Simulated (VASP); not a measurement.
## KI: K into a neighbouring K vacancy

Aim: the barrier for one hop in KI: K into a neighbouring K vacancy. The start is a cell from a database of measured crystal structures.

Program: VASP 6.6.1. Level of theory: PBEsol; plane waves and PAW (I, K_pv). Results are calculated unless marked as measured.

## Step 1: The host crystal

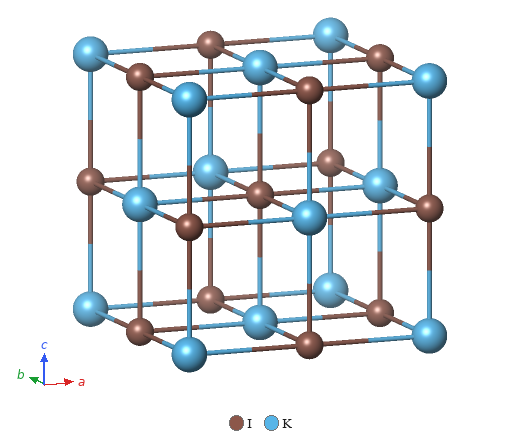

The starting structure, seen slightly off an axis (iodine brown, potassium blue). This picture shows the conventional cell, with its axes. Some periodic images of atoms are drawn too.

## Step 2: Relax the host

First cell and atoms are relaxed at a raised cutoff, so that later runs start from this functional's own cell.

Contents of INCAR:

```
SYSTEM = KI
PREC = Accurate
ENCUT = 350
EDIFF = 1E-06
NELM = 120
ISMEAR = 0
SIGMA = 0.1
LREAL = .FALSE.
ALGO = Normal
GGA = PS
NBANDS = 13
LORBIT = 11
LWAVE = .FALSE.
LCHARG = .FALSE.
KPAR = 6
LASPH = .TRUE.
IBRION = 2
NSW = 40
ISIF = 3
EDIFFG = -0.02
POTIM = 0.4
```

Contents of POSCAR:

```
KI
1.0
    0.0000000000      3.5327750000      3.5327750000
    3.5327750000      0.0000000000      3.5327750000
    3.5327750000      3.5327750000      0.0000000000
I K
1 1
Direct
    0.5000000000      0.5000000000      0.5000000000
    0.0000000000      0.0000000000      0.0000000000
```

Contents of KPOINTS:

```
Automatic mesh
0
Gamma
5 5 5
0 0 0
```

The projector-augmented-wave data sets are I and K_pv (PBE family, release 64).

On the command line:

```bash
$ mpirun -np 6 vasp_std
```

What it wrote:

```text
[banner, memory and clock lines left out]
running    6 mpi-ranks, on    1 nodes
 distrk:  each k-point on    1 cores,    6 groups
 distr:  one band on    1 cores,    1 groups

 POSCAR found type information on POSCAR I K
 POSCAR found :  2 types and       2 ions
|                                                                             |
|           W    W    AA    RRRRR   N    N  II  N    N   GGGG   !!!           |
|           W    W   A  A   R    R  NN   N  II  NN   N  G    G  !!!           |
|           W    W  A    A  R    R  N N  N  II  N N  N  G       !!!           |
|           W WW W  AAAAAA  RRRRR   N  N N  II  N  N N  G  GGG   !            |
|           WW  WW  A    A  R   R   N   NN  II  N   NN  G    G                |
|           W    W  A    A  R    R  N    N  II  N    N   GGGG   !!!           |
|                                                                             |
|     For optimal performance we recommend to set                             |
|       NCORE = 2 up to number-of-cores-per-socket                            |
|     NCORE specifies how many cores store one orbital (NPAR=cpu/NCORE).      |
|     This setting can greatly improve the performance of VASP for DFT.       |
|     The default, NCORE=1 might be grossly inefficient on modern             |
|     multi-core architectures or massively parallel machines. Do your        |
|     Unfortunately you need to use the default for GW and RPA                |
|     calculations (for HF NCORE is supported but not extensively tested      |
|     yet).                                                                   |
|                                                                             |

|                                                                             |
|               ----> ADVICE to this user running VASP <----                  |
|                                                                             |
|     You enforced a specific xc type in the INCAR file but a different       |
|     [... a line on the potential file left out ...]
|     I HOPE YOU KNOW WHAT YOU ARE DOING!                                     |
|                                                                             |

 LDA part: xc-table for (Slater+PW92), standard interpolation
 POSCAR, INCAR and KPOINTS ok, starting setup
 FFT: planning ... GRIDC
 FFT: planning ... GRID_SOFT
 FFT: planning ... GRID
 WAVECAR not read
 entering main loop
       N       E                     dE             d eps       ncg     rms          rms(c)
DAV:   1     0.517512914068E+02    0.51751E+02   -0.48463E+03   292   0.648E+02
DAV:   2    -0.261535496496E+01   -0.54367E+02   -0.51407E+02   321   0.143E+02
DAV:   3    -0.579695456135E+01   -0.31816E+01   -0.31701E+01   345   0.304E+01
DAV:   4    -0.585632356687E+01   -0.59369E-01   -0.59365E-01   328   0.490E+00
DAV:   5    -0.585673758058E+01   -0.41401E-03   -0.41401E-03   310   0.417E-01    0.232E+00
DAV:   6    -0.577592262160E+01    0.80815E-01   -0.12007E-01   285   0.246E+00    0.165E+00
DAV:   7    -0.577005686542E+01    0.58658E-02   -0.95502E-02   305   0.188E+00    0.746E-01
DAV:   8    -0.577464221870E+01   -0.45854E-02   -0.78852E-03   275   0.570E-01    0.106E-01
DAV:   9    -0.577470260019E+01   -0.60381E-04   -0.17996E-04   338   0.855E-02    0.443E-02
DAV:  10    -0.577485236483E+01   -0.14976E-03   -0.19359E-04   270   0.815E-02    0.146E-02
DAV:  11    -0.577485253831E+01   -0.17348E-06   -0.74533E-06   310   0.132E-02
   1 F= -.57748525E+01 E0= -.57748525E+01  d E =-.577485E+01
 curvature:   0.00 expect dE= 0.000E+00 dE for cont linesearch  0.000E+00
 trial: gam= 0.00000 g(F)=  0.255E-61 g(S)=  0.259E-03 ort = 0.000E+00 (trialstep = 0.100E+01)
 search vector abs. value=  0.259E-03
 bond charge predicted
       N       E                     dE             d eps       ncg     rms          rms(c)
DAV:   1    -0.577597114477E+01   -0.11188E-02   -0.15748E-02   260   0.780E-01    0.143E-01
DAV:   2    -0.577525097800E+01    0.72017E-03   -0.10215E-03   260   0.178E-01    0.672E-02
DAV:   3    -0.577504461635E+01    0.20636E-03   -0.61996E-04   265   0.139E-01    0.422E-02
DAV:   4    -0.577504281177E+01    0.18046E-05   -0.11908E-05   315   0.235E-02    0.365E-02
DAV:   5    -0.577504075050E+01    0.20613E-05   -0.35344E-06   305   0.161E-02    0.406E-03
DAV:   6    -0.577504090044E+01   -0.14993E-06   -0.17186E-06   177   0.675E-03
   2 F= -.57750409E+01 E0= -.57750409E+01  d E =-.188362E-03
 trial-energy change:   -0.000188  1 .order   -0.000205   -0.000259   -0.000151
 step:   2.4071(harm=  2.4071)  dis= 0.00000  next Energy=    -5.775164 (dE=-0.311E-03)
 reached required accuracy - stopping structural energy minimisation
```

Wall time 13 s (6 MPI ranks of AMD EPYC 7R43, shared host); peak memory 0.82 GiB.

Lines that name or quote the potential files are left out of all logs, and their timing lines are given in words.

From OUTCAR (step 2):

```text
ion  position               nearest neighbor table
   1  0.500  0.500  0.500-   2 3.53   2 3.53   2 3.53   2 3.53   2 3.53   2 3.53
   2  0.000  0.000  0.000-   1 3.53   1 3.53   1 3.53   1 3.53   1 3.53   1 3.53

  LATTYP: Found a face centered cubic cell.
 ALAT       =     7.0655500000

 Subroutine GETGRP returns: Found 48 space group operations
 (whereof 48 operations were pure point group operations)

The static configuration has the point symmetry O_h .

 Found     10 irreducible k-points:

   k-points           NKPTS =     10   k-points in BZ     NKDIM =     10   number of bands    NBANDS=     13

   dimension x,y,z NGX =    30 NGY =   30 NGZ =   30
   dimension x,y,z NGXF=    60 NGYF=   60 NGZF=   60

   ENCUT  =  350.0 eV  25.72 Ry    5.07 a.u.   7.62  7.62  7.62*2*pi/ulx,y,z

   NELECT =      14.0000    total number of electrons

 k-points in reciprocal lattice and weights: Automatic mesh
   0.00000000  0.00000000  0.00000000       0.008
   0.20000000  0.00000000  0.00000000       0.064
   0.40000000  0.00000000  0.00000000       0.064
   0.20000000  0.20000000  0.00000000       0.048
   0.40000000  0.20000000  0.00000000       0.192
  -0.40000000  0.20000000  0.00000000       0.192
  -0.20000000  0.20000000  0.00000000       0.096
   0.40000000  0.40000000  0.00000000       0.048
  -0.40000000  0.40000000  0.00000000       0.096
  -0.40000000  0.40000000  0.20000000       0.192

 average (electrostatic) potential at core
       1 -94.9558       2 -13.6898

 E-fermi :  -0.9157

 k-point     1 :       0.0000    0.0000    0.0000
  band No.  band energies     occupation
    ...
      3     -13.2373      2.00000
      4     -11.9377      2.00000
      5      -1.3872      2.00000
      6      -1.3872      2.00000
      7      -1.3872      2.00000
      8       2.4298      0.00000
      9       5.0386      0.00000
     10       5.0386      0.00000
     11       5.0386      0.00000
     12       5.7934      0.00000
    ...

 k-point     2 :       0.2000    0.0000    0.0000
  band No.  band energies     occupation
    ...
      3     -13.2382      2.00000
      4     -11.8264      2.00000
      5      -1.9661      2.00000
      6      -1.5142      2.00000
      7      -1.5142      2.00000
      8       3.2693      0.00000
      9       4.9695      0.00000
     10       5.4556      0.00000
     11       5.4556      0.00000
     12       6.2596      0.00000
    ...

 k-point     3 :       0.4000    0.0000    0.0000
  band No.  band energies     occupation
    ...
      3     -13.2396      2.00000
      4     -11.6594      2.00000
      5      -2.6516      2.00000
      6      -1.7015      2.00000
      7      -1.7015      2.00000
      8       3.9465      0.00000
      9       5.9595      0.00000
     10       6.3898      0.00000
     11       6.3898      0.00000
     12       7.2731      0.00000
    ...

  Total       -0.0390690     -0.0390690     -0.0390690     -0.0000000      0.0000000      0.0000000
  in kB       -0.7126018     -0.7126018     -0.7126018     -0.0000000      0.0000000      0.0000000
  external PRESSURE =      -0.7126018 kB  Pullay stress =       0.0000000 kB

  energy-cutoff  :      350.00
  volume of cell :       87.84
      direct lattice vectors                 reciprocal lattice vectors
     0.000000000  3.528218723  3.528218723    -0.141714570  0.141714570  0.141714570
     3.528218723  0.000000000  3.528218723     0.141714570 -0.141714570  0.141714570
     3.528218723  3.528218723 -0.000000000     0.141714570  0.141714570 -0.141714570

 POSITION                                       TOTAL-FORCE (eV/Angst)
 -----------------------------------------------------------------------------------
      3.52822      3.52822      3.52822         0.000000      0.000000      0.000000
      3.52822      3.52822      7.05644        -0.000000     -0.000000     -0.000000
 -----------------------------------------------------------------------------------
    total drift:                                0.000000      0.000000      0.000000

  FREE ENERGIE OF THE ION-ELECTRON SYSTEM (eV)
  ---------------------------------------------------
  free  energy   TOTEN  =        -5.7750409004 eV

  energy  without entropy=       -5.7750409004  energy(sigma->0) =       -5.77504090

 reached required accuracy - stopping structural energy minimisation

 total charge
# of ion       s       p       d       tot
------------------------------------------
    1        1.491   2.842   0.001   4.334
    2        0.068   6.071   0.062   6.201
--------------------------------------------------
tot          1.560   8.913   0.063  10.535

[... 3 further parts left out ...]
```

CONTCAR:

```
KI
   1.00000000000000
     0.0000000000000000    3.5282187230180657    3.5282187230180657
     3.5282187230180657    0.0000000000000000    3.5282187230180657
     3.5282187230180657    3.5282187230180657   -0.0000000000000000
  I               K
     1     1
Direct
     0.5000000000000000    0.5000000000000000    0.5000000000000000
     1.0000000000000000    1.0000000000000000    0.0000000000000000
```

The gap is read on the k-mesh alone, so it is an upper bound where the band edges lie off the mesh. The PAW data sets were made with PBE, which is usual practice but a small mismatch for other functionals. The run keeps the 48 symmetry operations of its start, so it cannot find a distortion of lower symmetry.

The steps of the relaxation:

```
step  energy less that of the first step (eV)  largest force (eV/Å)  pressure (GPa)  volume (Å³)
   1                                   0.0000                0.0000           -0.12        88.18
   2                                  -0.0002                0.0000           -0.07        87.84
```

```
conventional cell, symmetrised  before  after  change
                         a (Å)   7.066  7.056  -0.1 %
                         b (Å)   7.066  7.056  -0.1 %
                         c (Å)   7.066  7.056  -0.1 %
              volume (Å³/atom)   44.09  43.92  -0.4 %
```

The relaxed structure:

```xyz
2
Lattice="0.0000 3.5282 3.5282 3.5282 0.0000 3.5282 3.5282 3.5282 0.0000" Properties=species:S:1:pos:R:3 pbc="T T T"
I     3.5282    3.5282    3.5282
K     0.0000    0.0000    0.0000
```

Numbers from this step:

```yaml
electronic_cycles: 17
electrons: 14
free_energy_toten: -5.775 eV
fermi_energy: -0.9157 eV
metallic: no
gap_on_the_k_mesh: 3.817 eV
least_direct_gap_on_the_k_mesh: 3.817 eV
```

The run ended after 2 ionic steps, 0.000 eV below its first step, once forces and stress met EDIFFG = -0.02.

(Continued in part 2 of 6.)

[Lines on the potential files, build, host, timing and source positions are cut from VASP's logs without a mark.]

[Logs are printed without paths, hosts, clocks, repeated set-up lines and the standing remarks that a program may print on its own settings, such as how far it seeks lower states.]

[Hosts, paths, dates, database ids (printed as entryN), source tags and the programs' standing remarks are cut or masked in the printed files.]

[Runs that stopped without an error message from VASP are left out.]
